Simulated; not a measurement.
## H_i (bond centre, by F) (−1) in a 80-atom cell of BaLiF3 (Pm-3m)

Aim: the structure, spin and electronic states of H_i (bond centre, by F) in BaLiF3 (Pm-3m) with charge −1. The model is a cell of 80 host atoms with 1 H put in.

Method: plane-wave PAW DFT, PBEsol and r2SCAN; relaxation and single points of a defect supercell at fixed charge in a uniform background.

## 1. The starting structure

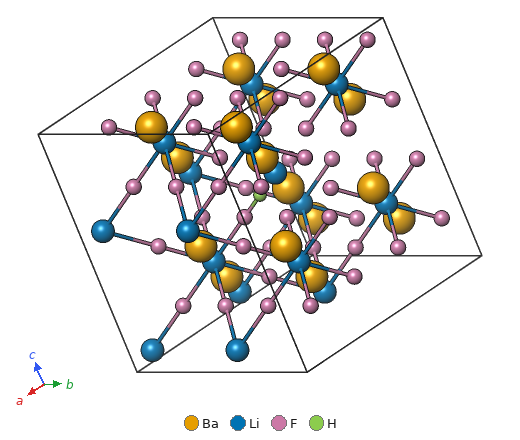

Start, viewed slightly off an axis; barium orange, lithium blue, fluorine pink, hydrogen green.

The cell holds 81 atoms: 16 Ba, 16 Li, 48 F and 1 H. Cell: a = 11.197 Å, b = 11.197 Å, c = 11.197 Å, α = 60.0°, β = 60.0°, γ = 60.0°. It derives from BaLiF3 (space group Pm-3m). Nearest the centre at fractional (0.438, 0.312, 0.812): H81 at 0.00 Å, F55 at 0.99 Å, Li14 at 0.99 Å, F49 at 2.21 Å, F77 at 2.21 Å, F40 at 2.21 Å, F8 at 2.21 Å, F26 at 2.97 Å. The cell carries charge −1.

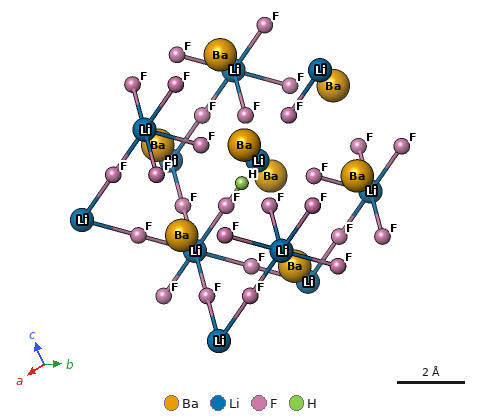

The atoms within 5 Å of the centre.

Coordinates:

```xyz
81
Lattice="0.0000 7.9172 7.9172 7.9172 0.0000 7.9172 7.9172 7.9172 0.0000" Properties=species:S:1:pos:R:3 pbc="T T T"
Ba    0.0000    0.0000    0.0000
Ba    3.9586    3.9586    3.9586
Li    1.9793    1.9793    1.9793
Li    5.9379    5.9379    5.9379
F     3.9586    1.9793    1.9793
F     0.0000    1.9793    1.9793
F     1.9793    1.9793    0.0000
F     1.9793    1.9793    3.9586
F     1.9793    0.0000    1.9793
F     1.9793    3.9586    1.9793
Ba    3.9586    3.9586    0.0000
Ba    7.9172    7.9172    3.9586
Li    5.9379    5.9379    1.9793
Li    9.8965    9.8965    5.9379
F     7.9172    5.9379    1.9793
F     3.9586    5.9379    1.9793
F     5.9379    5.9379    0.0000
F     5.9379    5.9379    3.9586
F     5.9379    3.9586    1.9793
F     5.9379    7.9172    1.9793
Ba    3.9586    0.0000    3.9586
Ba    7.9172    3.9586    7.9172
Li    5.9379    1.9793    5.9379
Li    9.8965    5.9379    9.8965
F     7.9172    1.9793    5.9379
F     3.9586    1.9793    5.9379
F     5.9379    1.9793    3.9586
F     5.9379    1.9793    7.9172
F     5.9379    0.0000    5.9379
F     5.9379    3.9586    5.9379
Ba    7.9172    3.9586    3.9586
Ba   11.8758    7.9172    7.9172
Li    9.8965    5.9379    5.9379
Li   13.8551    9.8965    9.8965
F    11.8758    5.9379    5.9379
F     7.9172    5.9379    5.9379
F     9.8965    5.9379    3.9586
F     9.8965    5.9379    7.9172
F     9.8965    3.9586    5.9379
F     9.8965    7.9172    5.9379
Ba    0.0000    3.9586    3.9586
Ba    3.9586    7.9172    7.9172
Li    1.9793    5.9379    5.9379
Li    5.9379    9.8965    9.8965
F     3.9586    5.9379    5.9379
F     0.0000    5.9379    5.9379
F     1.9793    5.9379    3.9586
F     1.9793    5.9379    7.9172
F     1.9793    3.9586    5.9379
F     1.9793    7.9172    5.9379
Ba    3.9586    7.9172    3.9586
Ba    7.9172   11.8758    7.9172
Li    5.9379    9.8965    5.9379
Li    9.8965   13.8551    9.8965
F     7.9172    9.8965    5.9379
F     3.9586    9.8965    5.9379
F     5.9379    9.8965    3.9586
F     5.9379    9.8965    7.9172
F     5.9379    7.9172    5.9379
F     5.9379   11.8758    5.9379
Ba    3.9586    3.9586    7.9172
Ba    7.9172    7.9172   11.8758
Li    5.9379    5.9379    9.8965
Li    9.8965    9.8965   13.8551
F     7.9172    5.9379    9.8965
F     3.9586    5.9379    9.8965
F     5.9379    5.9379    7.9172
F     5.9379    5.9379   11.8758
F     5.9379    3.9586    9.8965
F     5.9379    7.9172    9.8965
Ba    7.9172    7.9172    7.9172
Ba   11.8758   11.8758   11.8758
Li    9.8965    9.8965    9.8965
Li   13.8551   13.8551   13.8551
F    11.8758    9.8965    9.8965
F     7.9172    9.8965    9.8965
F     9.8965    9.8965    7.9172
F     9.8965    9.8965   11.8758
F     9.8965    7.9172    9.8965
F     9.8965   11.8758    9.8965
H     8.9069    9.8965    5.9379
```

Known beforehand: the electronic dielectric constant, 2.69, and the static one, 15.66, from a response run on this crystal (DFPT, PBEsol) at that run's own cell.

The cell's shortest repeat is 11.2 Å.

## 2. Geometry, PBEsol

Random displacements of about 0.05 Å break the site symmetry at the start, so that the relaxation can reach a distorted minimum if there is one. Forces are taken at one point at (¼, ¼, ¼). The cell holds 1 electron more than the neutral one, with a uniform background that keeps it neutral on the whole.

qm1.relax/input.yaml reads:

```yaml
crystal:
  lattice:
    - [0.0, 3.95861044, 3.95861044]
    - [3.95861044, 0.0, 3.95861044]
    - [3.95861044, 3.95861044, 0.0]
  atoms:
    - { symbol: Ba, position: [0.0, 0.0, 0.0] }
    - { symbol: Ba, position: [0.5, 0.5, 0.5] }
    - { symbol: Li, position: [0.25, 0.25, 0.25] }
    - { symbol: Li, position: [0.75, 0.75, 0.75] }
    - { symbol: F, position: [0.0, 0.5, 0.5] }
    - { symbol: F, position: [0.5, 0.0, 0.0] }
    - { symbol: F, position: [0.0, 0.0, 0.5] }
    - { symbol: F, position: [0.5, 0.5, 0.0] }
    - { symbol: F, position: [0.0, 0.5, 0.0] }
    - { symbol: F, position: [0.5, 0.0, 0.5] }
  supercell: [2, 2, 2]
  defects: [{ interstitial: { symbol: H, position: [0.4375, 0.3125, 0.8125] } }]
total_charge: -1
basis:
  ecutwfc: 420
  xc_grid: 2
hamiltonian:
  xc: pbesol
kpoints:
  mp_grid: { grid: [1, 1, 1], shift: [0.25, 0.25, 0.25] }
scf:
  occupations: { method: fixed }
  max_iter: 80
output:
  forces: true
  charged_corrections: { epsilon: 2.69, static_epsilon: 15.66 }
relax:
  f_tol: 0.02
  max_steps: 80
  random_displacement: { amplitude: 0.05, seed: 8340 }
checkpoint:
  write: "../qm1.relax.run"
  compress: false
  write_wavefunctions: true
  write_every: 100000
```

Run with:

```
dft run input.yaml --threads 4 --pin off --max-ram 7536MiB --backend cpu --events-out ev --progress --plain --runs-dir out
```

Numbers of over 12 decimals in the logs are rounded to 6 here.

The program printed:

```text
[... repeated set-up lines and file paths are left out, and long positions are rounded to six places ...]
Engine: dft, aarch64-unknown-linux-gnu
Pseudopotentials: kind: paw
Pseudopotential: Ba, paw, valence charge 10, recommended cutoff 420 eV (normal), Ba.paw
Pseudopotential: Li, paw, valence charge 3, recommended cutoff 420 eV (normal), Li.paw
Pseudopotential: F, paw, valence charge 7, recommended cutoff 420 eV (normal), F.paw
Pseudopotential: H, paw, valence charge 1, recommended cutoff 420 eV (normal), H.paw
Functional definition: PBEsol
  exchange = pbesol_x
  correlation = pbesol_c
Crystal: 81 atoms, lattice volume = 992.541 Å³
Basis set: ecut = 420 eV, 19579 PW (Γ), exchange–correlation on 150×150×150 points (8 copies of the dense FFT grid, shifted against one another)
Bands: 354, of which v1, the nominal top of the filled ones, is band 273 counted from 1 (272 counted from 0)
Symmetry: 1 space group operations
k-points: 1
Non-local potential: Ba, projectors of the file, l = 0: 3, l = 1: 2, l = 2: 2, l = 3: 2
Non-local potential: Li, projectors of the file, l = 0: 3, l = 1: 2, l = 2: 1
Non-local potential: F, projectors of the file, l = 0: 2, l = 1: 2, l = 2: 1
Non-local potential: H, projectors of the file, l = 0: 2, l = 1: 1
PAW form: soft (Blöchl's): semilocal exchange-correlation on the pseudo side does not see the compensation charge
PAW frozen core: Ba, regenerated for the run's functional, and the local potential with it (the file was generated under x = pbe(κ = 0.804, μ = 0.219515), c = pbe(β = 0.066725))
PAW frozen core: F, regenerated for the run's functional, and the local potential with it (the file was generated under x = pbe(κ = 0.804, μ = 0.219515), c = pbe(β = 0.066725))
PAW one-centre angular grid: Ba, 194 points (default); XC on 64 Gauss nodes
PAW one-centre angular grid: Li, 110 points (default); XC on 64 Gauss nodes
PAW one-centre angular grid: F, 110 points (default); XC on 64 Gauss nodes
PAW one-centre angular grid: H, 110 points (default); XC on 64 Gauss nodes
Initial density: superposition of atomic densities (neutral atoms scaled as one to the charged cell's electrons: chi_scale 0, normalization atom), corrected by the library's trained network
Initial wavefunctions: pseudopotential atomic-orbital guess
Functional: x = pbesol(κ = 0.804, μ = 0.123457), c = pbesol(β = 0.046)
SCF iter   1: F=—  HF=-135614.095556 eV  |F-HF|=—  |Δ(HF+E_count)|=         —  Δρ=2.58e-2  dr2=5.29e0  ethr=1.77e-3  ⟨swp⟩=5.0  Hψ=1029  notcnv=0  defer=79
preconditioner: auto → Resta (q_TF=auto, 2.470 Å⁻¹)  ε∞=4.2  [insulator: Δε(μ)=0.009 eV  Ē_g=12.984 eV  n_scr=258 (ndim 8)  ℏωp=23.2 eV  f_vac=0.000  ε∞_Penn≈4.2]
SCF iter   2: F=—  HF=-135613.637813 eV  |F-HF|=—  |Δ(HF+E_count)|=   4.58e-1  Δρ=2.41e-2  dr2=9.30e0  ethr=9.70e-4  ⟨swp⟩=2.0  Hψ=624  notcnv=0  defer=79
SCF iter   3: F=—  HF=-135613.071801 eV  |F-HF|=—  |Δ(HF+E_count)|=   5.66e-1  Δρ=1.18e-2  dr2=2.06e0  ethr=9.70e-4  ⟨swp⟩=4.0  Hψ=523  notcnv=0  defer=79
SCF iter   4: F=—  HF=-135612.921100 eV  |F-HF|=—  |Δ(HF+E_count)|=   1.51e-1  Δρ=6.52e-3  dr2=6.39e-1  ethr=3.77e-4  ⟨swp⟩=3.0  Hψ=511  notcnv=0  defer=79
SCF iter   5: F=—  HF=-135612.887651 eV  |F-HF|=—  |Δ(HF+E_count)|=   3.34e-2  Δρ=2.91e-3  dr2=1.46e-1  ethr=1.17e-4  ⟨swp⟩=3.0  Hψ=425  notcnv=0  defer=79
SCF iter   6: F=—  HF=-135612.898607 eV  |F-HF|=—  |Δ(HF+E_count)|=   1.10e-2  Δρ=6.86e-3  dr2=9.19e-1  ethr=2.68e-5  ⟨swp⟩=5.0  Hψ=543  notcnv=0  defer=79  recentre
SCF iter   7: F=—  HF=-135612.879406 eV  |F-HF|=—  |Δ(HF+E_count)|=   1.92e-2  Δρ=1.44e-3  dr2=3.28e-2  ethr=2.68e-5  ⟨swp⟩=4.0  Hψ=539  notcnv=0  defer=79
SCF iter   8: F=—  HF=-135612.876310 eV  |F-HF|=—  |Δ(HF+E_count)|=   3.10e-3  Δρ=8.34e-4  dr2=1.31e-2  ethr=6.00e-6  ⟨swp⟩=3.0  Hψ=538  notcnv=0  defer=79
SCF iter   9: F=—  HF=-135612.876591 eV  |F-HF|=—  |Δ(HF+E_count)|=   2.81e-4  Δρ=1.84e-3  dr2=6.66e-2  ethr=2.41e-6  ⟨swp⟩=3.0  Hψ=535  notcnv=0  defer=79  recentre
SCF iter  10: F=—  HF=-135612.874971 eV  |F-HF|=—  |Δ(HF+E_count)|=   1.62e-3  Δρ=6.17e-4  dr2=7.58e-3  ethr=2.41e-6  ⟨swp⟩=2.0  Hψ=278  notcnv=0  defer=79
SCF iter  11: F=—  HF=-135612.875822 eV  |F-HF|=—  |Δ(HF+E_count)|=   8.51e-4  Δρ=2.83e-4  dr2=1.67e-3  ethr=1.39e-6  ⟨swp⟩=1.0  Hψ=364  notcnv=0  defer=79
SCF iter  12: F=—  HF=-135612.875765 eV  |F-HF|=—  |Δ(HF+E_count)|=   5.69e-5  Δρ=1.27e-4  dr2=2.88e-4  ethr=3.05e-7  ⟨swp⟩=2.0  Hψ=278  notcnv=0  defer=79
SCF iter  13: F=—  HF=-135612.875750 eV  |F-HF|=—  |Δ(HF+E_count)|=   1.49e-5  Δρ=7.34e-5  dr2=1.00e-4  ethr=5.27e-8  ⟨swp⟩=2.0  Hψ=550  notcnv=0  defer=79
SCF iter  14: F=-135612.875737 eV  HF=-135612.875739 eV  |F-HF|=1.66e-6  |Δ(HF+E_count)|=   1.11e-5  Δρ=1.54e-5  dr2=4.04e-6  ethr=1.83e-9  ⟨swp⟩=4.0  Hψ=1165  notcnv=0
SCF 1 converged in 14 iterations: F = -135612.875737 eV  dr2 = 4.04e-6
  greatest PAW one-centre occupation: 1.000 electrons in one spin orbital (limit 2), on the Li atom at site 53 (counted from 0), in its partial waves of l = 0
relax step   1: F+E_penalty+E_count = -135612.87573712 eV  Δ(F+E_penalty+E_count) = +0.000e0 eV  max|allowed force component| = 1.352e1 eV/Å  Δτ_max = 0.0000 Å  (14 SCF iters, dr2 threshold 1.00e-5 eV, accepted)
[... the SCF cycles and remarks between the steps are left out from here to the last step ...]
relax step   2: F+E_penalty+E_count = -135614.98474998 eV  Δ(F+E_penalty+E_count) = -2.109e0 eV  max|allowed force component| = 7.878e0 eV/Å  Δτ_max = 0.1950 Å  (20 SCF iters, dr2 threshold 1.00e-4 eV, accepted)
relax step   3: F+E_penalty+E_count = -135616.89833005 eV  Δ(F+E_penalty+E_count) = -1.914e0 eV  max|allowed force component| = 2.682e0 eV/Å  Δτ_max = 0.2000 Å  (15 SCF iters, dr2 threshold 1.00e-4 eV, accepted)
relax step   4: F+E_penalty+E_count = -135617.81434864 eV  Δ(F+E_penalty+E_count) = -9.160e-1 eV  max|allowed force component| = 2.922e0 eV/Å  Δτ_max = 0.1950 Å  (9 SCF iters, dr2 threshold 1.00e-4 eV, accepted)
relax step   5: F+E_penalty+E_count = -135618.96805684 eV  Δ(F+E_penalty+E_count) = -1.154e0 eV  max|allowed force component| = 2.347e0 eV/Å  Δτ_max = 0.1955 Å  (8 SCF iters, dr2 threshold 1.00e-4 eV, accepted)
relax step   6: F+E_penalty+E_count = -135619.97493490 eV  Δ(F+E_penalty+E_count) = -1.007e0 eV  max|allowed force component| = 1.549e0 eV/Å  Δτ_max = 0.1951 Å  (6 SCF iters, dr2 threshold 1.00e-4 eV, accepted)
relax step   7: F+E_penalty+E_count = -135620.43804039 eV  Δ(F+E_penalty+E_count) = -4.631e-1 eV  max|allowed force component| = 1.577e0 eV/Å  Δτ_max = 0.1943 Å  (5 SCF iters, dr2 threshold 1.00e-4 eV, accepted)
relax step   8: F+E_penalty+E_count = -135620.87034715 eV  Δ(F+E_penalty+E_count) = -4.323e-1 eV  max|allowed force component| = 9.957e-1 eV/Å  Δτ_max = 0.2000 Å  (5 SCF iters, dr2 threshold 1.00e-4 eV, accepted)
relax step   9: F+E_penalty+E_count = -135621.17441468 eV  Δ(F+E_penalty+E_count) = -3.041e-1 eV  max|allowed force component| = 6.095e-1 eV/Å  Δτ_max = 0.2000 Å  (5 SCF iters, dr2 threshold 1.00e-4 eV, accepted)
relax step  10: F+E_penalty+E_count = -135621.39418542 eV  Δ(F+E_penalty+E_count) = -2.198e-1 eV  max|allowed force component| = 2.899e-1 eV/Å  Δτ_max = 0.2000 Å  (5 SCF iters, dr2 threshold 1.00e-4 eV, accepted)
relax step  11: F+E_penalty+E_count = -135621.51242586 eV  Δ(F+E_penalty+E_count) = -1.182e-1 eV  max|allowed force component| = 1.065e-1 eV/Å  Δτ_max = 0.2000 Å  (6 SCF iters, dr2 threshold 1.90e-5 eV, accepted)
relax step  12: F+E_penalty+E_count = -135621.53385692 eV  Δ(F+E_penalty+E_count) = -2.143e-2 eV  max|allowed force component| = 1.843e-2 eV/Å  Δτ_max = 0.1220 Å  (6 SCF iters, dr2 threshold 1.53e-6 eV, accepted)
iter 1 solved again at ethr=2.71e-10 eV; its pass at ethr=3.10e-3 eV (dr2=1.48e-6 eV) is discarded
SCF iter   1: F=—  HF=-135621.533992 eV  |F-HF|=—  |Δ(HF+E_count)|=         —  Δρ=1.50e-5  dr2=1.48e-6  ethr=2.71e-10  ⟨swp⟩=1.0  Hψ=803  notcnv=0  defer=76
SCF iter   2: F=—  HF=-135621.533858 eV  |F-HF|=—  |Δ(HF+E_count)|=   1.35e-4  Δρ=4.52e-6  dr2=2.65e-7  ethr=2.70e-10  ⟨swp⟩=2.0  Hψ=551  notcnv=0  defer=76
SCF iter   3: F=—  HF=-135621.533858 eV  |F-HF|=—  |Δ(HF+E_count)|=   1.95e-8  Δρ=2.73e-6  dr2=1.09e-7  ethr=1.83e-11  ⟨swp⟩=4.0  Hψ=1162  notcnv=0
SCF iter   4: F=-135621.533858 eV  HF=-135621.533858 eV  |F-HF|=2.65e-9  |Δ(HF+E_count)|=   1.96e-8  Δρ=8.84e-7  dr2=4.26e-9  ethr=1.83e-11  ⟨swp⟩=4.0  Hψ=1160  notcnv=0
SCF 13 converged in 4 iterations: F = -135621.533858 eV  dr2 = 4.26e-9
relax step  13: F+E_penalty+E_count = -135621.53385756 eV  Δ(F+E_penalty+E_count) = -6.421e-7 eV  max|allowed force component| = 1.849e-2 eV/Å  Δτ_max = 0.0000 Å  (4 SCF iters, accepted)
NSCF: frozen V_eff on 1 k-points
the band table was solved once a step of the walk had ended and its energy, with any forces and stress, was formed, with the checks that follow a solve (1582 applications of the Hamiltonian). They found nothing against the state; [...]
SCF converged after 4 iterations
Free energy (F): -135621.533858 eV
Harris-Foulkes:  -135621.533858 eV  (|F-HF|=2.65e-9)
Internal energy: -135621.533858 eV  (E = F + TS)
E sigma→0 (E₀):  -135621.533858 eV
Fermi energy:    8.999424 eV
--- Per-component energies (eV) ---
  E_band       = -2253.738606
  E_kinetic    = 13054.474656
  E_local      = -30257.646495  (includes V_loc(G=0)·N_el)
  E_nonlocal   = 3950.255002
  E_hartree    = 11150.096199
  E_xc         = -6691.292907
  E_vxc        = -7359.789383  (∫ρ·V_xc dr)
  E_paw        = -91859.453507  (= ΣΔE_a)
  E_vpaw       = -3941.327576  (= ΣTr[D̂ρ^β])
  E_aug_tail   = 0.097413  (compensation charges beyond the density's cutoff)
  E_ewald      = -34972.524395
  E_core_change = 4.460177  (= ΣΔE_core)
  E_smearing   = -0.000000  (= −TS)
  E_closure    = 0.000000  (closes the sum)
  E_deformation_potential = -18.345579  (in the stress; not in F)
  Σ components = -135621.533858   (vs F -135621.533858, Δ=0.00e0)
--- Forces (eV/Å), atoms counted from 1 ---
  atom   1  Ba     0.00614236     0.00127828     0.00898110
  atom   2  Ba    -0.00097594     0.00359392    -0.00700411
  [... 5 atoms left out ...]
  atom   8  F     -0.00566738    -0.00244192     0.00202984
  [... 5 atoms left out ...]
  atom  14  Li    -0.01817153    -0.01106959     0.00004237
  [... 25 atoms left out ...]
  atom  40  F      0.00797583     0.01276517    -0.00442150
  [... 8 atoms left out ...]
  atom  49  F     -0.00249074     0.00645882     0.00046004
  [... 2 atoms left out ...]
  atom  52  Ba     0.00344087    -0.00348189    -0.01001555
  atom  53  Li     0.01432308    -0.00014875    -0.00036241
  [... 1 atom left out ...]
  atom  55  F      0.01185259    -0.00114948    -0.00339781
  [... 15 atoms left out ...]
  atom  71  Ba     0.00065175    -0.00704330     0.00961592
  [... 5 atoms left out ...]
  atom  77  F     -0.00240913    -0.00193529     0.00030994
  [... 3 atoms left out ...]
  atom  81  H      0.00592501     0.00768236     0.01803472
  max |Σ_I F_I| component: 1.17e-5 eV/Å
--- Charged-cell corrections in eV (Makov–Payne, q = -1.000 e, ε = 15.660) ---
  F (periodic)     = -135621.533858  (uncorrected; the corrections below are reported, never added to it)
  E_corr1          = +0.133123  (monopole, q²α_M/2εL)
  F Makov-Payne    = -135621.400734  (F + E_corr1; no measured alignment; for a localised charge, not one spread in a band: unchecked)
  no potential alignment in this run, which stands beside a crystal: run the host's input off dft write-host-input, and read the two finished runs by dft place-levels (neither reads a slab, a wire or a sheet, whose cell leaves a vacuum)
--- Band table (eV) ---
  k-point 0: bands = ["-35.1348", "-35.1336", "-35.1172", "-35.1171", [... 346 left out ...] "16.4594", "16.4703", "16.4865", "16.5143"]
--- Relaxed structure (13 steps of the walk, 13 accepted, 0 SCFs on fresh bases) ---
  F+E_penalty+E_count = -135621.53385756 eV   max|allowed force component| = 1.849e-2 eV/Å
  atoms:
    - { symbol: Ba, position: [9.344921811684295e-5, -0.001709, 0.002383] }
    - { symbol: Ba, position: [0.252989, 0.251302, 0.246854] }
    [... 5 atoms left out ...]
    - { symbol: F, position: [0.251081, 0.249006, -0.002151] }
    [... 5 atoms left out ...]
    - { symbol: Li, position: [0.377013, 0.372802, 0.855579] }
    [... 25 atoms left out ...]
    - { symbol: F, position: [0.212871, 0.536779, 0.780377] }
    [... 8 atoms left out ...]
    - { symbol: F, position: [0.497236, 0.252583, 0.012438] }
    [... 2 atoms left out ...]
    - { symbol: Ba, position: [0.755014, 0.249216, 0.751473] }
    - { symbol: Li, position: [0.623701, 0.126281, 0.631134] }
    [... 1 atom left out ...]
    - { symbol: F, position: [0.542831, 0.207131, 0.784504] }
    [... 15 atoms left out ...]
    - { symbol: Ba, position: [0.508257, 0.506868, 0.490014] }
    [... 5 atoms left out ...]
    - { symbol: F, position: [0.500534, 0.498770, 0.748012] }
    [... 3 atoms left out ...]
    - { symbol: H, position: [0.380509, 0.368942, 0.680238] }
```

Wall time 3.4 min (4 threads of Arm Neoverse V2, shared host); peak memory 2.2 GiB.

Step by step:

```csv
step,energy less that of the first step (eV),largest force component (eV/Å)
1,0.0000,13.5230
2,-2.1090,7.8778
3,-4.0226,2.6819
4,-4.9386,2.9223
5,-6.0923,2.3468
6,-7.0992,1.5490
7,-7.5623,1.5773
8,-7.9946,0.9957
9,-8.2987,0.6095
10,-8.5184,0.2899
11,-8.6367,0.1065
12,-8.6581,0.0184
13,-8.6581,0.0185
```

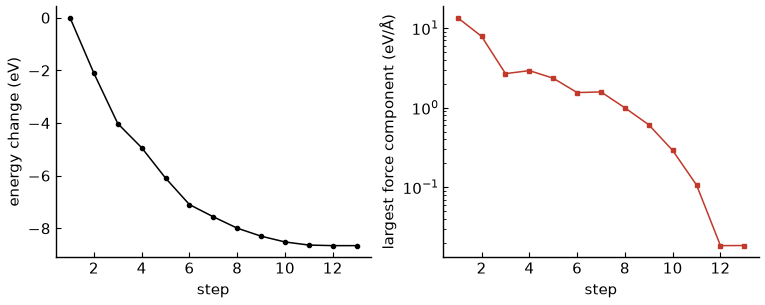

Energy and largest force along the relaxation.

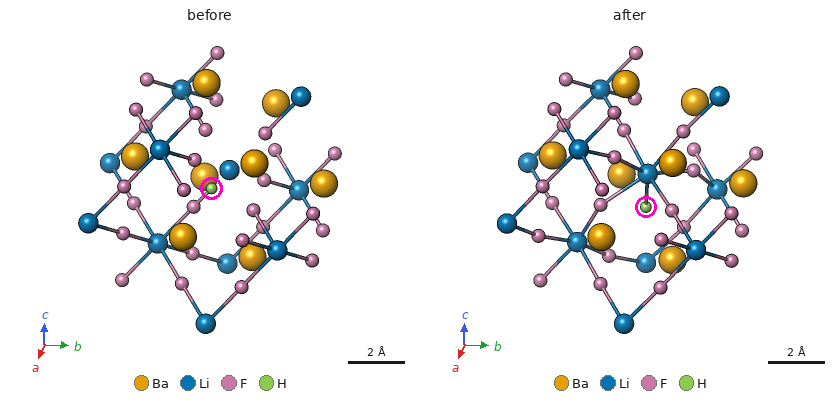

Before and after: the atoms that start within 5 Å of the centre. H81, which moves most, is ringed if it is among them.

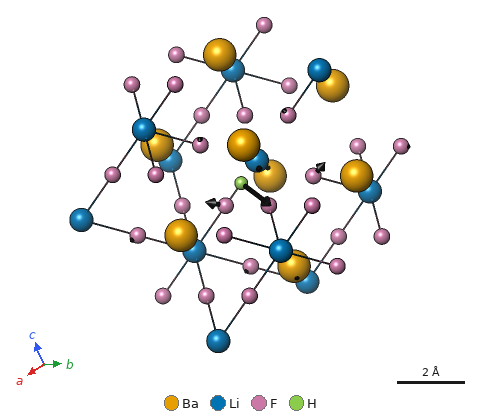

Displacements in the relaxation from the typed sites near the centre, scaled, the mean shift taken out; the longest in the cell stands for 1.62 Å.

The atoms that moved most (Å, from the sites as typed, ahead of the random displacement, the mean shift of all atoms taken out):

```csv
atom,dx,dy,dz,length
H81,-0.599,-1.500,-0.003,1.615
F55,-0.064,0.611,0.001,0.614
F40,0.533,-0.055,-0.002,0.536
Li14,-0.169,-0.139,0.000,0.219
F60,-0.148,0.048,0.003,0.156
F49,0.121,0.075,0.000,0.142
Ba12,-0.017,-0.013,-0.129,0.131
F26,0.065,0.109,-0.001,0.127
```

The largest force component ends at 0.0185 eV/Å, within the tolerance of 0.02 eV/Å. The energy fell by 8.66 eV, counted from the randomly displaced start.

Neighbours of H81 at the end:

```
atom  distance (Å)
Li14         1.966
 F55         2.159
 F40         2.188
Ba71         2.200
Ba12         2.200
 F59         2.538
 F36         2.579
Li53         2.774
```

[end of part 1 of 2]

[Logs are printed without paths, hosts, clocks, repeated set-up lines and the standing remarks that a program may print on its own settings, such as how far it seeks lower states.]

[Hosts, paths, dates, database ids (printed as entryN), source tags and the programs' standing remarks are cut or masked in the printed files.]

[A defect's name tells the site on which it was built; relaxed atoms can leave that site.]

[For some hosts the program warned that the k-mesh of the response run may be too coarse for force constants and the static dielectric constant; such warnings are not shown here.]
